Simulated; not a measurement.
# Optical response of BaZrO3

What colour and refractive index does BaZrO3 have at this level of theory?

Program: an electronic-structure code. Level of theory: DFT, PBEsol, plane-wave PAW, default files, scalar-relativistic, independent-particle optical response without local fields. Results are calculated unless marked as measured.

### 1. The starting structure

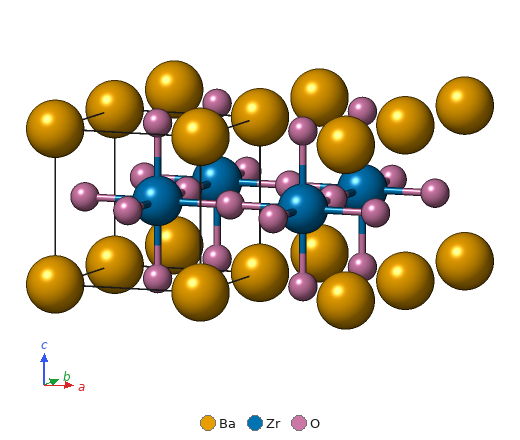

The cell as given, slightly off an axis (barium orange, zirconium blue, oxygen pink). 2×2×1 cells are drawn. Some periodic images of atoms are drawn too.

As a file:

```cif
data_structure
_symmetry_space_group_name_H-M 'Pm-3m'
_symmetry_Int_Tables_number 221
_cell_length_a 4.1913
_cell_length_b 4.1913
_cell_length_c 4.1913
_cell_angle_alpha 90.000
_cell_angle_beta 90.000
_cell_angle_gamma 90.000
_cell_volume 73.63
loop_
_atom_site_label
_atom_site_type_symbol
_atom_site_symmetry_multiplicity
_atom_site_Wyckoff_symbol
_atom_site_fract_x
_atom_site_fract_y
_atom_site_fract_z
_atom_site_occupancy
Ba1 Ba 1 a 0.00000 0.00000 0.00000 1
Zr1 Zr 1 b 0.50000 0.50000 0.50000 1
O1 O 3 c 0.50000 0.50000 0.00000 1
```

### 2. Ground state and bands

The self-consistent density comes first; it also tells whether there is a gap, which decides the occupations and the need for a Drude term.

This step: DFT, PBEsol, plane-wave PAW, default files, scalar-relativistic, ground state.

Input file input.yaml:

```yaml
crystal:
  lattice:
    - [4.19134, 0.0, 0.0]
    - [0.0, 4.19134, 0.0]
    - [0.0, 0.0, 4.19134]
  atoms:
    - { symbol: Ba, position: [0.0, 0.0, 0.0] }
    - { symbol: Zr, position: [0.5, 0.5, 0.5] }
    - { symbol: O, position: [0.5, 0.5, 0.0] }
    - { symbol: O, position: [0.5, 0.0, 0.5] }
    - { symbol: O, position: [0.0, 0.5, 0.5] }
kpoints:
  mp_grid: { grid: [6, 6, 6] }
  band_path:
    path:
      - [[0.0, 0.0, 0.0], [0.0, 0.5, 0.0], [0.5, 0.5, 0.0], [0.0, 0.0, 0.0], [0.5, 0.5, 0.5], [0.0, 0.5, 0.0]]
      - [[0.5, 0.5, 0.0], [0.5, 0.5, 0.5]]
    npoints: 8
scf:
  occupations: { method: fermi_dirac, width: 0.05 }
  n_extra_bands: 9
hamiltonian:
  xc: pbesol
  pseudopotentials: { kind: paw }
output:
  forces: true
  stress: true
  populations: true
  write_bands: true
```

Command:

```bash
dft run input.yaml --threads 4 --pin off --max-ram 8192MiB --backend cpu --events-out ev --progress --plain --runs-dir out
```

Numbers of over 12 decimals in the logs are rounded to 6 here.

The program printed:

```text
scf.n_extra_bands = 9 over 20 filled bands (N_el = 40.0): the run solves 29 bands
Engine: dft, x86_64-unknown-linux-gnu
Pseudopotentials: kind: paw
Pseudopotential: Ba, paw, valence charge 10, recommended cutoff 420 eV (normal), Ba.paw
Pseudopotential: Zr, paw, valence charge 12, recommended cutoff 420 eV (normal), Zr.paw
Pseudopotential: O, paw, valence charge 6, recommended cutoff 420 eV (normal), O.paw
Functional definition: PBEsol
  exchange = pbesol_x
  correlation = pbesol_c
Crystal: 5 atoms, lattice volume = 73.631 Å³
Basis set: ecut = 420 eV, 1419 PW (Γ), exchange–correlation on 60×60×60 points (8 copies of the dense FFT grid, shifted against one another)
Bands: 29, of which v1, the nominal top of the filled ones, is band 20 counted from 1 (19 counted from 0)
Symmetry: 48 space group operations
Space group: Pm-3m (ITA 221), of the structure as read, at distance tolerance 4.2e-5 Å
k-points: 20 of 216
Non-local potential: Ba, projectors of the file, l = 0: 3, l = 1: 2, l = 2: 2, l = 3: 2
Non-local potential: Zr, projectors of the file, l = 0: 3, l = 1: 2, l = 2: 2, l = 3: 2
Non-local potential: O, projectors of the file, l = 0: 2, l = 1: 2, l = 2: 1
PAW form: soft (Blöchl's): semilocal exchange-correlation on the pseudo side does not see the compensation charge
PAW frozen core: Ba, regenerated for the run's functional, and the local potential with it (the file was generated under x = pbe(κ = 0.804, μ = 0.219515), c = pbe(β = 0.066725))
PAW frozen core: Zr, regenerated for the run's functional, and the local potential with it (the file was generated under x = pbe(κ = 0.804, μ = 0.219515), c = pbe(β = 0.066725))
PAW frozen core: O, regenerated for the run's functional, and the local potential with it (the file was generated under x = pbe(κ = 0.804, μ = 0.219515), c = pbe(β = 0.066725))
PAW one-centre angular grid: Ba, 194 points (default); XC on 64 Gauss nodes
PAW one-centre angular grid: Zr, 590 points (default); XC on 64 Gauss nodes
PAW one-centre angular grid: O, 110 points (default); XC on 64 Gauss nodes
Initial density: superposition of atomic densities (neutral atoms: chi_scale 0, normalization atom), corrected by the library's trained network
Initial wavefunctions: pseudopotential atomic-orbital guess
Functional: x = pbesol(κ = 0.804, μ = 0.123457), c = pbesol(β = 0.046)
SCF iter   1: F=—  HF=-11683.029864 eV  |F-HF|=—  |Δ(HF+E_count)|=         —  Δρ=1.56e-2  dr2=1.53e-1  ethr=1.77e-3  ⟨swp⟩=8.2  Hψ=3274  notcnv=0  defer=5
preconditioner: auto → Resta (q_TF=auto, 2.464 Å⁻¹)  ε∞=3.4  [insulator: Δε(μ)=2.919 eV  Ē_g=17.086 eV  σ=0.050 eV  W_gap=1.00  n_scr=18 (ndim 8)  ℏωp=26.7 eV  f_vac=0.000  D(μ)=0.00/eV (n_scr^D=0)  ε∞_Penn≈3.4]
SCF iter   2: F=—  HF=-11682.994456 eV  |F-HF|=—  |Δ(HF+E_count)|=   3.54e-2  Δρ=4.76e-3  dr2=1.81e-2  ethr=3.83e-4  ⟨swp⟩=2.5  Hψ=1038  notcnv=0  defer=46
SCF iter   3: F=—  HF=-11682.990740 eV  |F-HF|=—  |Δ(HF+E_count)|=   3.72e-3  Δρ=1.00e-3  dr2=3.67e-4  ethr=4.53e-5  ⟨swp⟩=2.0  Hψ=794  notcnv=0  defer=47
SCF iter   4: F=—  HF=-11682.990722 eV  |F-HF|=—  |Δ(HF+E_count)|=   1.87e-5  Δρ=2.77e-4  dr2=5.36e-5  ethr=9.17e-7  ⟨swp⟩=2.0  Hψ=911  notcnv=0  defer=47
SCF iter   5: F=—  HF=-11682.990719 eV  |F-HF|=—  |Δ(HF+E_count)|=   2.66e-6  Δρ=4.25e-5  dr2=1.53e-6  ethr=1.34e-7  ⟨swp⟩=2.0  Hψ=717  notcnv=0  defer=47
SCF iter   6: F=-11682.990719 eV  HF=-11682.990719 eV  |F-HF|=8.28e-9  |Δ(HF+E_count)|=   5.16e-7  Δρ=6.51e-6  dr2=4.52e-8  ethr=2.50e-10  ⟨swp⟩=11.3  Hψ=3419  notcnv=0
SCF 1 converged in 6 iterations: F = -11682.990719 eV  dr2 = 4.52e-8
  greatest PAW one-centre occupation: 0.996 electrons in one spin orbital (limit 2), on the Zr atom at site 1 (counted from 0), in its partial waves of l = 0
NSCF: frozen V_eff on 50 k-points
SCF converged after 6 iterations
Free energy (F): -11682.990719 eV
Harris-Foulkes:  -11682.990719 eV  (|F-HF|=8.28e-9)
Internal energy: -11682.990719 eV  (E = F + TS)
E sigma→0 (E₀):  -11682.990719 eV
Fermi energy:    11.280156 eV
--- Per-component energies (eV) ---
  E_band       = -95.698663
  E_kinetic    = 1030.523993
  E_local      = -1937.369596  (includes V_loc(G=0)·N_el)
  E_nonlocal   = 279.789259
  E_hartree    = 683.168803
  E_xc         = -550.010956
  E_vxc        = -611.810205  (∫ρ·V_xc dr)
  E_paw        = -8495.745578  (= ΣΔE_a)
  E_vpaw       = -223.183874  (= ΣTr[D̂ρ^β])
  E_aug_tail   = 0.007330  (compensation charges beyond the density's cutoff)
  E_ewald      = -2693.776990
  E_core_change = 0.423017  (= ΣΔE_core)
  E_smearing   = -0.000000  (= −TS)
  E_closure    = -0.000000  (closes the sum)
  Σ components = -11682.990719   (vs F -11682.990719, Δ=0.00e0)
--- Forces (eV/Å), atoms counted from 1 ---
  atom   1  Ba    -0.00000000    -0.00000000     0.00000000
  atom   2  Zr     0.00000000    -0.00000000    -0.00000000
  atom   3  O      0.00000000     0.00000000     0.00000000
  atom   4  O      0.00000000    -0.00000000     0.00000000
  atom   5  O      0.00000000    -0.00000000    -0.00000000
  max |Σ_I F_I| component: 5.06e-29 eV/Å
--- Stress (GPa, compression-positive) ---
       -1.230540      -0.000000      -0.000000
        0.000000      -1.230540      -0.000000
        0.000000      -0.000000      -1.230540
  P = ⅓ Tr σ = -1.2305 GPa (-12.305 kbar)
--- Band table (eV; the first three rows and the last of 20) ---
  k-point 0: bands = [... 16 lower, 8.6585, 9.4802, 9.4802, 9.4802, 12.8308, 12.8308, 12.8308, 14.3130, ... 5 higher]
  k-point 1: bands = [... 16 lower, 8.4702, 8.8199, 9.3927, 9.3927, 12.9136, 13.4412, 13.4412, 14.7375, ... 5 higher]
  k-point 2: bands = [... 16 lower, 8.1128, 8.1428, 9.2849, 9.2849, 13.0993, 14.6653, 14.6653, 15.6237, ... 5 higher]
  k-point 19: bands = [... 16 lower, 7.1578, 9.6732, 9.6732, 9.6732, 15.6663, 15.6663, 15.6663, 16.6640, ... 5 higher]
--- Löwdin populations: 5 sites ---
  site symbol       q [e]
     0     Ba      8.2103
     1     Zr     10.8209
     2      O      6.8585
     3      O      6.8585
     4      O      6.8585
  spilling = 0.009837 (of n_electrons = 40.000000)
```

Wall time 3.4 s (4 threads of AMD EPYC (Zen 3), shared host); peak memory 0.44 GiB.

Read-outs, printed or worked out from the files:

| Property | Result |
| --- | --- |
| free energy | -11682.9907 eV |
| Fermi energy | 11.28 eV |
| gap by band count | 3.158 eV |
| electrons | 40 |
| symmetry operations | 48 |
| pressure | -1.231 GPa |
| gap on the k-mesh | 3.158 eV |
| volume | 73.63 Å³ |
| gap on the path | 3.158 eV |
| least direct gap on the path | 3.351 eV |

There is a gap, 3.16 eV on the path, so no carriers' term is needed. The cell is left with a pressure of -1.2 GPa, as it stands unrelaxed at this level.

The electronic bands at the labelled points (eV, zero at the Fermi level; v1 is the highest filled band, c1 the lowest empty one):

| point | v4 | v3 | v2 | v1 | c1 | c2 | c3 | c4 |
| --- | --- | --- | --- | --- | --- | --- | --- | --- |
| Γ | -2.62 | -1.80 | -1.80 | -1.80 | 1.55 | 1.55 | 1.55 | 3.03 |
| X | -3.35 | -3.28 | -2.03 | -2.03 | 1.93 | 4.09 | 4.09 | 4.84 |
| M | -2.52 | -2.52 | -2.38 | -1.66 | 4.08 | 4.08 | 4.87 | 4.92 |
| Γ | -2.62 | -1.80 | -1.80 | -1.80 | 1.55 | 1.55 | 1.55 | 3.03 |
| R | -4.12 | -1.61 | -1.61 | -1.61 | 4.39 | 4.39 | 4.39 | 5.38 |
| X | -3.35 | -3.28 | -2.03 | -2.03 | 1.93 | 4.09 | 4.09 | 4.84 |
| jump to M | -2.52 | -2.52 | -2.38 | -1.66 | 4.08 | 4.08 | 4.87 | 4.92 |
| R | -4.12 | -1.61 | -1.61 | -1.61 | 4.39 | 4.39 | 4.39 | 5.38 |

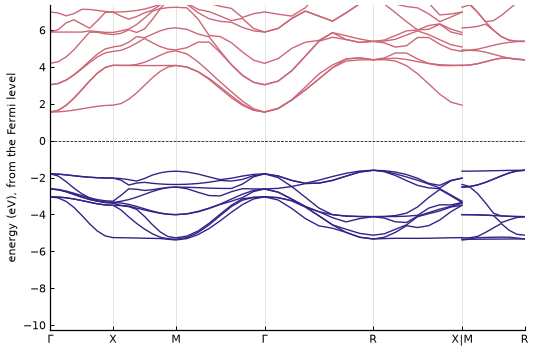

Electronic bands along the path; lines of filled and empty bands in two colours.

### 3. Spectrum

The spectrum is a sum over vertical transitions between filled and empty bands at the fixed density, so many empty bands are needed.

This step: DFT, PBEsol, plane-wave PAW, default files, scalar-relativistic, independent-particle optical response without local fields.

input.yaml, the sections that differ from step 2:

```yaml
kpoints:
  mp_grid: { grid: [6, 6, 6] }
scf:
  occupations: { method: fixed }
output:
  optics:
    e_range: [0, 14]
    de: 0.05
    sigma: 0.1
    nscf_kmesh: { grid: [6, 6, 6] }
    bands: { spectra_wanted_up_to: 14 }
# crystal, hamiltonian: as in step 2
```

The program printed:

```text
[...]
Crystal: 5 atoms, lattice volume = 73.631 Å³
Basis set: ecut = 420 eV, 1419 PW (Γ)
Bands: 25, of which v1, the nominal top of the filled ones, is band 20 counted from 1 (19 counted from 0)
[... 1 set-up line as in the run before ...]
[...]
k-points: 20 of 216
[...]
SCF iter   1: F=—  HF=-11683.030079 eV  |F-HF|=—  |Δ(HF+E_count)|=         —  Δρ=1.60e-2  dr2=1.63e-1  ethr=1.77e-3  ⟨swp⟩=4.5  Hψ=2147  notcnv=0  defer=45
[...]
SCF iter   9: F=-11682.990652 eV  HF=-11682.990652 eV  |F-HF|=3.64e-12  |Δ(HF+E_count)|=  1.27e-11  Δρ=2.08e-8  dr2=1.59e-13  ethr=1.00e-12  ⟨swp⟩=8.9  Hψ=2221  notcnv=0
SCF 1 converged in 9 iterations: F = -11682.990652 eV  dr2 = 1.59e-13
[...]
NSCF: frozen V_eff on 20 k-points
output.optics: what the bands over the 47 summed would add to eps1, eps2 and the energy-loss function is held between a lower and an upper bound (12 Lanczos steps). eps1, eps2 and their loss function (loss_summed_bands) are given on every row as the summed bands alone make them. Along an axis, on a row where the two bounds hold the loss function to about 1 % of the greater of itself and 0.5 % of |1/eps|, its cell (loss_completed) is given, with the completed eps1 and eps2 that it is formed of (a cell that is left empty reads nan in the table and null in the record). The two bounds hold it so along every axis on all 281 rows up to 14.000 eV. [rest of the remark cut]
SCF converged after 9 iterations
Free energy (F): -11682.990652 eV
[...]
Internal energy: -11682.990652 eV  (E = F + TS)
E sigma→0 (E₀):  -11682.990652 eV
Fermi energy:    9.673122 eV
[...]
--- Band table (eV; the first three rows and the last of 20) ---
  k-point 0: bands = [... 16 lower, 8.6584, 9.4801, 9.4801, 9.4801, 12.8306, 12.8306, 12.8306, 14.3130, ... 1 higher]
  k-point 1: bands = [... 16 lower, 8.4701, 8.8198, 9.3926, 9.3926, 12.9135, 13.4411, 13.4411, 14.7375, ... 1 higher]
  k-point 2: bands = [... 16 lower, 8.1127, 8.1427, 9.2848, 9.2848, 13.0991, 14.6652, 14.6652, 15.6237, ... 1 higher]
  k-point 19: bands = [... 16 lower, 7.1577, 9.6731, 9.6731, 9.6731, 15.6664, 15.6664, 15.6664, 16.6638, ... 1 higher]
```

Run time: 24 s. Hardware: 4 threads; peak memory 0.82 GiB.

Read-outs, printed or worked out from the files:

| Property | Result |
| --- | --- |
| electronic dielectric constant ε∞, mean over x, y and z (by symmetry where fewer were run) | 5.090 |
| absorption onset, first axis (α over 10⁴ cm⁻¹, or the direct gap if that lies higher) | 3.408 eV |
| main peak of Im epsilon, first axis | 6.241 eV |
| photocurrent from vertical transitions in a film 500 nm thick on a perfect mirror (two passes), AM1.5G, no front reflection, all carriers collected | 0.5846 mA/cm² |
| least direct gap on the mesh | 3.351 eV |
| bands summed | 47 |
| spectra valid up to | 17.23 eV |
| program's estimate of the k-sum error in Im epsilon | 0.21 % |
| electrons in the f-sum | 26.04 |

The Im ε, any direction has structure finer than the step of the table below, so its rows give means over 0.5 eV, whole bins alone (the curve runs from 0 to 14 eV). Peaks (eV: height): 6.25: 9.68, 7.95: 7.69, 9.40: 7.15.

Table of Im ε, any direction by photon energy; means over each step:

| photon energy (eV) | Im ε, any direction |
| --- | --- |
| 3.0 | 5.8e-4 |
| 3.5 | 0.287 |
| 4.0 | 1.13 |
| 4.5 | 2.54 |
| 5.0 | 3.79 |
| 5.5 | 5.10 |
| 6.0 | 7.30 |
| 6.5 | 6.43 |
| 7.0 | 2.91 |
| 7.5 | 4.06 |
| 8.0 | 6.95 |
| 8.5 | 4.61 |
| 9.0 | 5.00 |
| 9.5 | 6.84 |
| 10.0 | 5.64 |
| 10.5 | 4.04 |
| 11.0 | 2.69 |
| 11.5 | 2.11 |
| 12.0 | 1.33 |
| 12.5 | 1.20 |
| 13.0 | 0.986 |
| 13.5 | 0.896 |

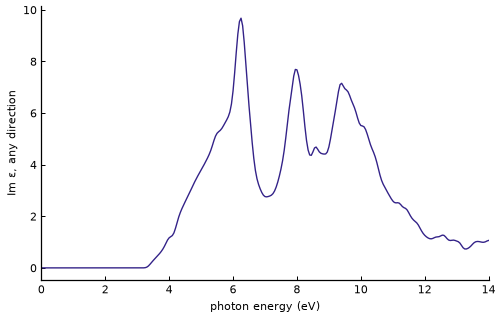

Im ε, any direction against photon energy.

The Re ε, any direction by photon energy:

| photon energy (eV) | Re ε, any direction |
| --- | --- |
| 0 | 5.09 |
| 1 | 5.17 |
| 2 | 5.45 |
| 3 | 6.13 |
| 4 | 7.63 |
| 5 | 7.70 |
| 6 | 7.13 |
| 7 | 2.89 |
| 8 | 2.84 |
| 9 | 3.13 |
| 10 | -0.685 |
| 11 | -1.19 |
| 12 | -0.567 |
| 13 | 0.306 |
| 14 | 0.975 |

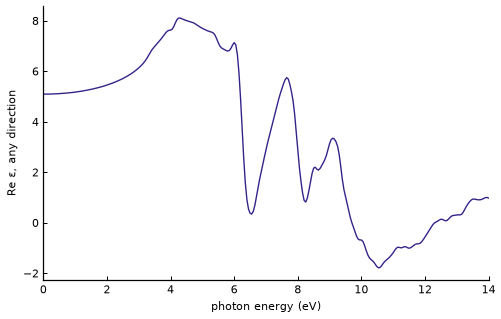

Re ε, any direction, plotted against photon energy.

Values under 1 per cm are given as 1. Absorption coefficient, any direction against photon energy:

| photon energy (eV) | absorption coefficient, any direction (1/cm) |
| --- | --- |
| 0.00 | 1 |
| 1.00 | 1 |
| 2.00 | 1 |
| 3.00 | 1 |
| 4.00 | 85333 |
| 5.00 | 3.4e5 |
| 6.00 | 7.1e5 |
| 7.00 | 5.3e5 |
| 8.00 | 1.3e6 |
| 9.00 | 1.0e6 |
| 10.00 | 1.8e6 |
| 11.00 | 1.6e6 |
| 12.00 | 1.2e6 |
| 13.00 | 8.2e5 |
| 14.00 | 6.9e5 |

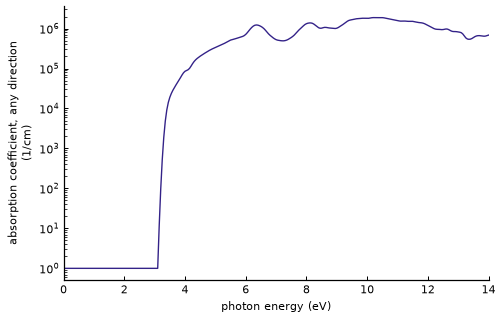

Absorption coefficient, any direction against photon energy.

The reflectivity at normal incidence, any direction has structure finer than the step of the table below, so its rows give means over 1 eV, whole bins alone (the curve runs from 0 to 14 eV). Peaks (eV: height): 6.3: 36.8, 8.1: 32.6, 10.6: 40.6.

Table of reflectivity at normal incidence, any direction by photon energy; means over each step:

| photon energy (eV) | reflectivity at normal incidence, any direction (%) |
| --- | --- |
| 1 | 15.2 |
| 2 | 16.1 |
| 3 | 18.2 |
| 4 | 22.4 |
| 5 | 25.5 |
| 6 | 31.2 |
| 7 | 19.4 |
| 8 | 27.8 |
| 9 | 25.5 |
| 10 | 36.5 |
| 11 | 36.2 |
| 12 | 26.9 |
| 13 | 10.3 |

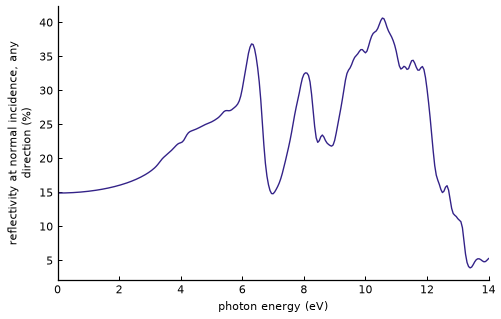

Reflectivity at normal incidence, any direction, plotted against photon energy.

The loss function −Im 1/ε at q → 0, any direction has structure finer than the step of the table below, so its rows give means over 0.5 eV, whole bins alone (the curve runs from 0 to 14 eV). Peaks (eV: height): 6.75: 0.249, 13.20: 1.00.

The loss function −Im 1/ε at q → 0, any direction by energy loss; means over each step:

| energy loss (eV) | loss function −Im 1/ε at q → 0, any direction |
| --- | --- |
| 3.0 | 1.4e-5 |
| 3.5 | 0.00565 |
| 4.0 | 0.0185 |
| 4.5 | 0.0359 |
| 5.0 | 0.0513 |
| 5.5 | 0.0657 |
| 6.0 | 0.0742 |
| 6.5 | 0.167 |
| 7.0 | 0.178 |
| 7.5 | 0.0931 |
| 8.0 | 0.121 |
| 8.5 | 0.186 |
| 9.0 | 0.150 |
| 9.5 | 0.140 |
| 10.0 | 0.174 |
| 10.5 | 0.214 |
| 11.0 | 0.313 |
| 11.5 | 0.397 |
| 12.0 | 0.667 |
| 12.5 | 0.830 |
| 13.0 | 0.916 |
| 13.5 | 0.604 |

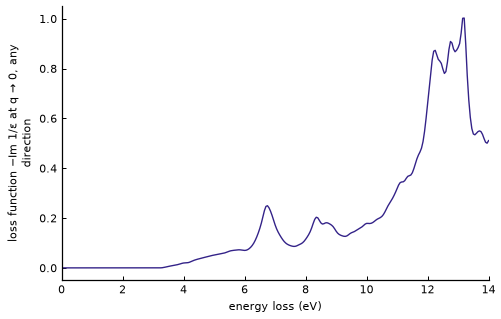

Loss function −Im 1/ε at q → 0, any direction against energy loss.

At chosen wavelengths:

| wavelength (nm) | n | k | R (%) | 1/α |
| --- | --- | --- | --- | --- |
| 1550 | 2.27 | 0.000 | 15.0 | over 1 mm |
| 1064 | 2.28 | 0.000 | 15.2 | over 1 mm |
| 800 | 2.30 | 0.000 | 15.5 | over 1 mm |
| 450 | 2.43 | 0.000 | 17.4 | over 1 mm |
| 405 | 2.49 | 0.000 | 18.2 | over 1 mm |
| 248 | 2.85 | 0.664 | 25.3 | 30 nm |
| 193 | 2.03 | 1.845 | 35.5 | 8.3 nm |

Rows near the edge hang on the gap, which this functional as a rule makes too small, and phonon-assisted absorption is left out.

Through 1 µm of it, D65 light comes out colourless, dimmed by reflection (x = 0.315, y = 0.331; 72 % transmitted).

The f-sum over the summed bands holds 26.0 of the cell's 40 electrons outside the frozen cores, 16 of which lie in bands more than 12 eV below the Fermi level, whose transitions come at higher energies. Up to 14 eV the strength has a mean oscillator energy of 7.8 eV, and these transitions give 80 % of ε∞ − 1 along x; the rest comes from higher ones.

### 4. Outcome

| Item | Value |
| --- | --- |
| gap on the path | 3.16 eV |
| least direct gap on the path | 3.35 eV |
| electronic dielectric constant ε∞, mean over x, y and z (by symmetry where fewer were run) (independent particles) | 5.09 |
| absorption onset, first axis (α over 10⁴ cm⁻¹, or the direct gap if that lies higher) | 3.41 eV |
| main peak of Im epsilon, first axis | 6.24 eV |
| photocurrent from vertical transitions in a film 500 nm thick on a perfect mirror (two passes), AM1.5G, no front reflection, all carriers collected | 0.585 mA/cm² |

**Reading.** At this level (PBEsol, independent particles) BaZrO3 has ε∞ = 5.09 and n = 2.27 at 1550 nm; absorption sets in near 3.4 eV, and Im ε peaks at 6.2 eV. The gap is indirect (3.16 eV), so absorption without phonons can begin only at the direct gap of 3.35 eV. The absorption coefficient passes 10⁴ cm⁻¹ at 3.41 eV, in the ultraviolet, so the visible is passed. Distinct maxima of Im ε, read by a parabola through the highest points, lie at 6.24 eV (9.7), 7.97 eV (7.7) and 9.39 eV (7.2). The f-sum over the summed bands holds 26.0 of the cell's 40 electrons outside the frozen cores, 16 of which lie in bands more than 12 eV below the Fermi level, whose transitions come at higher energies. Up to 14 eV the strength has a mean oscillator energy of 7.8 eV, and these transitions give 80 % of ε∞ − 1 along x; the rest comes from higher ones. Through 1 µm of it, D65 light comes out colourless, dimmed by reflection (x = 0.315, y = 0.331; 72 % transmitted). Excitons and phonon-assisted transitions are missing, and so are local fields; PBEsol gaps are as a rule too small, which pulls the onset down and ε∞ up. In the base run ε includes the program's bounded estimate of what the bands above those summed add. Spin-orbit coupling is left out although heavy atoms are present.

[Logs are printed without paths, hosts, clocks, repeated set-up lines and the standing remarks that a program may print on its own settings, such as how far it seeks lower states.]

[Hosts, paths, dates, database ids (printed as entryN), source tags and the programs' standing remarks are cut or masked in the printed files.]
